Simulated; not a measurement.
# Infrared and Raman spectrum of GaP from first principles

GaP in the cubic space group F4̄3m, with a = 5.387 Å. The modes were computed with LDA by linear response (a plane-wave cutoff of 1088 eV and 12 × 12 × 12 k-points). Each line is drawn with a width of 8 cm⁻¹, chosen for the plot; the lines are those of transverse modes, and the longitudinal ones of polar modes lie higher.

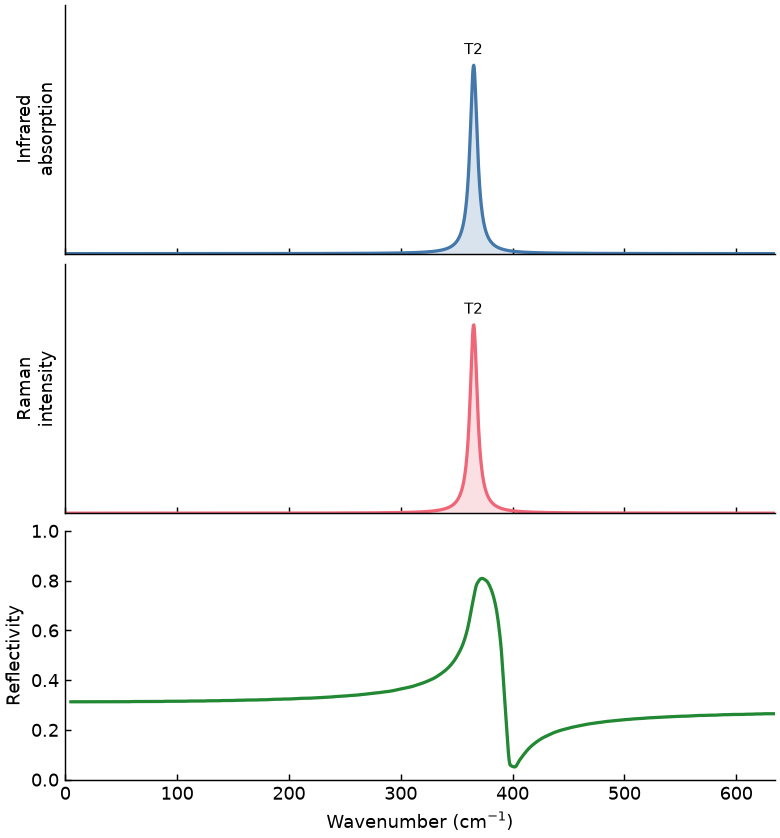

With two atoms in the primitive cell there are 3 optical modes. The two transverse ones lie at 365.2 cm⁻¹; the longitudinal one is lifted by its electric field. The crystal lacks a centre of inversion, which lets a mode appear in both spectra: 365 cm⁻¹. The vibrations raise the dielectric constant from 10.67 (electrons alone) to 12.52. By the Lyddane–Sachs–Teller relation the longitudinal partner of the single infrared mode then lies at 395 cm⁻¹. More than 80 % of the light is reflected from about 370 to 375 cm⁻¹: the reststrahlen band. The reflectivity treats each mode as an oscillator whose damping is assumed to be 2 % of its frequency.

Measured cost: 4.3 min on 4 threads of Arm Neoverse V1, shared host (DFPT phonons and Raman tensors, LDA, GaP, 2 atoms, k-mesh 12×12×12, cutoff 1088.5 eV).
